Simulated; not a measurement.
# SiPHCl+ (quintet): one geometry, many settings

What do other methods and options give for SiPHCl+ (quintet) at this geometry, and how long do they take?

Computed with an electronic-structure code, Gaussian basis. Level: the settings change from run to run.

26 further runs of the same task are left out: 6 for a known fault of the program, 7 that didn't finish, 13 set aside as unsound or not needed.

## Step 1: What is computed

The geometry is a PBE0/def2-TZVP stationary point (not a proven minimum) of the parent state, kept for this charge and spin.

4 atoms, charge 1, spin multiplicity 5.

Atoms are counted from 1 here; the program's logs count them from 0.

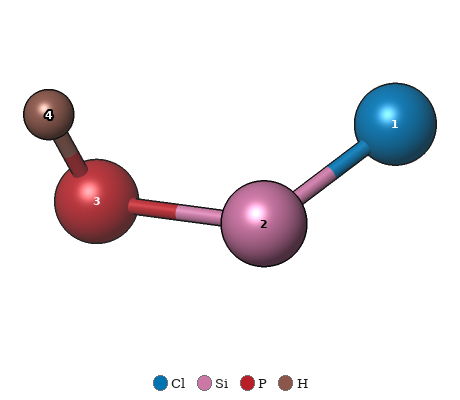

The structure; chlorine blue, silicon pink, phosphorus red, hydrogen brown; atoms are numbered from 1 in the order of the file.

## Step 2: CCSD(T) on UHF/cc-pVDZ

in.yaml

```yaml
crystal:
  periodic: [false, false, false]
  atoms:
    - {symbol: Cl, position_ang: [0.017539, -0.372733, 1.703409]}
    - {symbol: Si, position_ang: [0.019119, 0.850411, 0.036379]}
    - {symbol: P, position_ang: [-0.080618, -0.331858, -1.912861]}
    - {symbol: H, position_ang: [1.327734, -0.387755, -2.147109]}
basis:
  gaussian: {orbitals: cc-pVDZ}
total_charge: 1
magnetization: {spin_polarized: true, initial_magnetization: 4}
correlation: {method: ccsd_t, electrons: valence}
accuracy: high
```

The run is started by

```
$ dft run in.yaml --threads 1 --pin off --events-out ev --progress --plain --max-ram 2393MiB
```

What it wrote (excerpt; [...] marks lines left out):

```text
Functional definition: HF
  name "HF"
  cite "Fock, Z. Phys. 61, 126 (1930) doi:10.1007/BF01340294"
  parent pbe
[...]
1267 factors; integrals over basis functions are off by at most 3.2e-9 eV
[...]
mean field -29643.33774885 eV, -1089.3725692943 hartree, gradient 3.1e-8 eV, S^2 6.012230; 5 other end points of the search recorded, 0 dependent functions left out
determinant -29643.33774885 eV, -1089.3725692943 hartree, with singles and doubles -29651.53636651 eV, -1089.6738629359 hartree
determinant -29641.95813604 eV, -1089.3218694587 hartree, with singles and doubles -29650.29827551 eV, -1089.6283639311 hartree
15 core orbitals not correlated: weight in the atoms' cores, before any rotation towards them, 1.000 or more for the frozen orbitals, at most 0.000 for the correlated occupied ones
reference -29643.33774885 eV, -1089.3725692943 hartree; 10, 6 occupied and 34, 38 virtual orbitals, 1267 factors
second order -7.09275383 eV of doubles, -0.00000000 eV of singles
cycle   1  -8.19962129 eV  change   -1.0e-3 eV  update   3.0e-3
[...]
cycle  27  -8.20253341 eV  change  -5.2e-10 eV  update   2.0e-9
perturbative correction -0.25768773 eV, -0.0094698494 hartree
Total energy: -29651.79796999 eV, -1089.6834766867 hartree
```

Run time: 22 s. Hardware: 1 thread of Arm Neoverse V2, shared host; peak memory 0.25 GiB.

From the report: ⟨S²⟩ of the determinant 6.012 (pure quintet: 6.00); correlation -8.4602 eV; T1 0.026; largest double amplitude 0.03.

## Step 3: HF/6-31G*

Changes to in.yaml since step 2:

```diff
@@ -8,6 +8,6 @@
 basis:
-  gaussian: {orbitals: cc-pVDZ}
+  gaussian: {orbitals: "6-31G*"}
 total_charge: 1
-magnetization: {spin_polarized: true, initial_magnetization: 4}
-correlation: {method: ccsd_t, electrons: valence}
-accuracy: high
+magnetization: {spin_polarized: false, initial_magnetization: 4}
+hamiltonian: {xc: hf}
+output: {orbitals: {seedname: orbitals}}
```

The command is unchanged.

What it wrote:

```text
Functional definition: HF
  name "HF"
  cite "Fock, Z. Phys. 61, 126 (1930) doi:10.1007/BF01340294"
  parent pbe
  exchange = exact_x
  correlation = 0
526 factors; integrals over basis functions are off by at most 9.6e-4 eV
mean field evaluation 1: about -29638.1431 eV, gradient 2.1e1 eV
mean field evaluation 2: about -29638.2069 eV, gradient 2.1e1 eV
mean field evaluation 4: about -29640.7499 eV, gradient 1.0e1 eV
mean field evaluation 8: about -29641.5422 eV, gradient 5.1e-1 eV
mean field evaluation 16: about -29596.7290 eV, gradient 1.4e2 eV
mean field evaluation 32: about -29640.0733 eV, gradient 1.0e-1 eV
mean field evaluation 64: about -29641.4815 eV, gradient 5.1e-1 eV
mean field evaluation 96: about -29639.3988 eV, gradient 6.8e0 eV
mean field -29641.54850329 eV, -1089.3068157325 hartree, gradient 1.1e-5 eV, S^2 6.000000; 3 other end points of the search recorded, 0 dependent functions left out
reference -29641.54850329 eV, -1089.3068157325 hartree; 25, 21 occupied and 34, 38 virtual orbitals, 526 factors
Total energy: -29641.54850329 eV, -1089.3068157325 hartree
```

Run time: 1.7 s. Hardware: 1 thread of Arm Neoverse V2, shared host.

## Step 4: MRCISD+Q(relaxed)(8,6)/6-31G

Changes to in.yaml since step 3:

```diff
@@ -8,6 +8,7 @@
 basis:
-  gaussian: {orbitals: "6-31G*"}
+  gaussian: {orbitals: 6-31G}
 total_charge: 1
 magnetization: {spin_polarized: false, initial_magnetization: 4}
-hamiltonian: {xc: hf}
-output: {orbitals: {seedname: orbitals}}
+correlation: {method: fic_mrcisd_q_relaxed, electrons: outside_noble_gas, active_space: {window: {electrons: 8, orbitals: 6}}}
+accuracy: high
+scf: {lower_state_search: off}
```

Launched as before.

What it wrote (excerpt; [...] marks lines left out):

```text
Functional definition: HF
  name "HF"
  cite "Fock, Z. Phys. 61, 126 (1930) doi:10.1007/BF01340294"
  parent pbe
[...]
881 factors; integrals over basis functions are off by at most 3.5e-9 eV
[...]
mean field -29639.19724308 eV, -1089.2204085136 hartree, gradient 4.1e-8 eV, S^2 6.000000; 0 other end points of the search recorded, 0 dependent functions left out
reference -29639.19724308 eV, -1089.2204085136 hartree; 25, 21 occupied and 16, 20 virtual orbitals, 881 factors
state -29639.21017014 eV, -1089.2208835745 hartree
contracted CI cycle   1: correlation 0.00000000 eV, 0.0000000000 hartree, residual 1.21e1 eV
contracted CI cycle   2: correlation -2.96086685 eV, -0.1088098499 hartree, residual 2.32e0 eV
contracted CI cycle   3: correlation -3.11240335 eV, -0.1143787133 hartree, residual 9.21e-1 eV
[...]
contracted CI cycle  12: correlation -3.13960760 eV, -0.1153784513 hartree, residual 6.59e-4 eV
contracted CI cycle  13: correlation -3.13960762 eV, -0.1153784518 hartree, residual 3.05e-4 eV
contracted CI cycle  14: correlation -3.13960762 eV, -0.1153784519 hartree, residual 1.33e-4 eV
contracted CI cycle  15: correlation -3.13960762 eV, -0.1153784519 hartree, residual 6.60e-5 eV
contracted CI cycle  16: correlation -3.13960762 eV, -0.1153784519 hartree, residual 3.34e-5 eV
contracted CI cycle  17: correlation -3.13960762 eV, -0.1153784519 hartree, residual 1.59e-5 eV
contracted CI cycle  18: correlation -3.13960762 eV, -0.1153784519 hartree, residual 7.40e-6 eV
contracted CI cycle  19: correlation -3.13960762 eV, -0.1153784519 hartree, residual 3.24e-6 eV
state -29639.21017014 eV, -1089.2208835745 hartree; corrected -29642.61583684 eV, -1089.3460395171 hartree
Total energy: -29642.61583684 eV, -1089.3460395171 hartree
Checks for a lower state left out: stability, starts, cluster_reference, orbital_swaps, neighbouring_geometries, increment
```

Run time: 2.4 s. Hardware: 1 thread of Arm Neoverse V2, shared host.

From the report: 15 determinants; active occupations 2.00, 2.00, 1.00, 1.00, 1.00, 1.00.

## Step 5: BCCD(T) on UHF/cc-pVDZ

in.yaml

```yaml
crystal:
  periodic: [false, false, false]
  atoms:
    - {symbol: Cl, position_ang: [0.017539, -0.372733, 1.703409]}
    - {symbol: Si, position_ang: [0.019119, 0.850411, 0.036379]}
    - {symbol: P, position_ang: [-0.080618, -0.331858, -1.912861]}
    - {symbol: H, position_ang: [1.327734, -0.387755, -2.147109]}
basis:
  gaussian: {orbitals: cc-pVDZ}
total_charge: 1
magnetization: {spin_polarized: true, initial_magnetization: 4}
correlation: {method: bccd_t, electrons: outside_noble_gas}
accuracy: high
output: {forces: true}
```

The command is unchanged.

What it wrote (excerpt; [...] marks lines left out):

```text
Functional definition: HF
  name "HF"
  cite "Fock, Z. Phys. 61, 126 (1930) doi:10.1007/BF01340294"
  parent pbe
[...]
1267 factors; integrals over basis functions are off by at most 3.2e-9 eV
[...]
mean field -29643.33774885 eV, -1089.3725692943 hartree, gradient 3.1e-8 eV, S^2 6.012230; 5 other end points of the search recorded, 0 dependent functions left out
determinant -29643.33774885 eV, -1089.3725692943 hartree, with singles and doubles -29651.53636651 eV, -1089.6738629359 hartree
determinant -29641.95813604 eV, -1089.3218694587 hartree, with singles and doubles -29650.29827551 eV, -1089.6283639311 hartree
15 core orbitals not correlated: weight in the atoms' cores, before any rotation towards them, 1.000 or more for the frozen orbitals, at most 0.000 for the correlated occupied ones
reference -29643.33774885 eV, -1089.3725692943 hartree; 10, 6 occupied and 34, 38 virtual orbitals, 1267 factors
second order -7.09275383 eV of doubles, -0.00000000 eV of singles
cycle   1  -8.18519223 eV  change    1.3e-2 eV  update   1.3e-2
[...]
cycle  33  -8.18461920 eV  change  -2.9e-10 eV  update   1.0e-9
perturbative correction -0.27665063 eV, -0.0101667230 hartree
[...]
Total energy: -29651.79901868 eV, -1089.6835152251 hartree
Atom 0 at     0.017539    -0.372733     1.703409 Å, force     0.115142    -0.001079    -0.169571 eV/Å
Atom 1 at     0.019119     0.850411     0.036379 Å, force    -0.853901     0.703995     1.258532 eV/Å
Atom 2 at    -0.080618    -0.331858    -1.912861 Å, force     0.821259     0.063756    -0.139181 eV/Å
Atom 3 at     1.327734    -0.387755    -2.147109 Å, force    -0.082500    -0.766672    -0.949780 eV/Å
Dipole moment:     0.080375     0.057827    -1.065542 e Å
```

It took 50 s on 1 thread of Arm Neoverse V2, shared host; peak memory 0.5 GiB.

From the report: ⟨S²⟩ of the determinant 6.012 (pure quintet: 6.00); correlation -8.4613 eV; largest double amplitude 0.03.

## Step 6: All runs side by side

Where basis and cores are those of an earlier UCCSDT(Q)/cc-pVDZ run (-29651.8682 eV), and the state is the same kind, the miss against it is given.

| level | correlated | functions | energy (eV) | from UCCSDT(Q) (meV) | time |
| --- | --- | --- | --- | --- | --- |
| CCSD(T) on UHF/cc-pVDZ | valence | 59 | -29651.7980 | 70.2 | 22 s |
| HF/6-31G* |  | 59 | -29641.5485 |  | 1.7 s |
| MRCISD+Q(relaxed)(8,6)/6-31G | outside noble gas | 41 | -29642.6158 |  | 2.4 s |
| BCCD(T) on UHF/cc-pVDZ | outside noble gas | 59 | -29651.7990 | 69.1 | 50 s |

## Step 7: Results

| quantity | value |
| --- | --- |
| runs | 4 |
| quickest | HF/6-31G*, 1.7 s |
| slowest | BCCD(T) on UHF/cc-pVDZ, 50 s |

Total energies in different bases, with other cores or another treatment of relativity can't be set against each other. BCCD(T) on UHF/cc-pVDZ took 30 times as long as HF/6-31G*; the jobs differ in more than the method. Among the correlated runs with a miss given, it spans +69 to +70 meV.
